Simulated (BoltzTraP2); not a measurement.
# Ca₂Ge: the thermopower peaks and the band gap

Ca₂Ge in the cubic space group Fm3̄m; a = 7.013 Å. Bands from the unnamed code with LDA, interpolated and summed by BoltzTraP2 with a constant relaxation time.

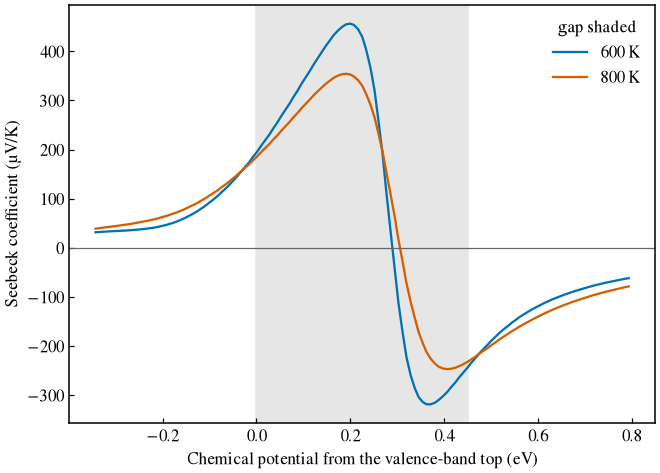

At 600 K S reaches 456 µV/K on the hole side of the gap and −319 µV/K on the electron side. It passes through zero at 0.29 eV, where the parts of holes and electrons cancel. The rule of Goldsmid and Sharp, E_g ≈ 2e|S|T at the largest |S|, gives 0.55 eV; the gap of these bands is 0.45 eV. The rule is rough where one side conducts better than the other, as here. LDA tends to make gaps too small, and the peaks with them. Spin–orbit coupling is left out; it would split the bands at the edges, which can change the curves for holes most. The run says nothing on whether this crystal structure is the stable one.

Unless a measurement is named, the values are calculated.

Wall times in the study that this comes from, which may hold more runs than are used here (LDA, Ca2Ge, 3 atoms), all on 2 threads of Arm Neoverse V2, shared host:

| program | run | k-mesh | cutoff | dense mesh | wall time |
| --- | --- | --- | --- | --- | --- |
| unnamed code | cell relaxation | 8×8×8 | 420 eV | – | 2.7 s |
| unnamed code | SCF, dense-mesh levels and bands, from a saved state | 8×8×8 | 420 eV | 14×14×14 | 4.7 s |
| BoltzTraP2 | BoltzTraP2 interpolation and integration | – | – | 14×14×14 | 4 s |
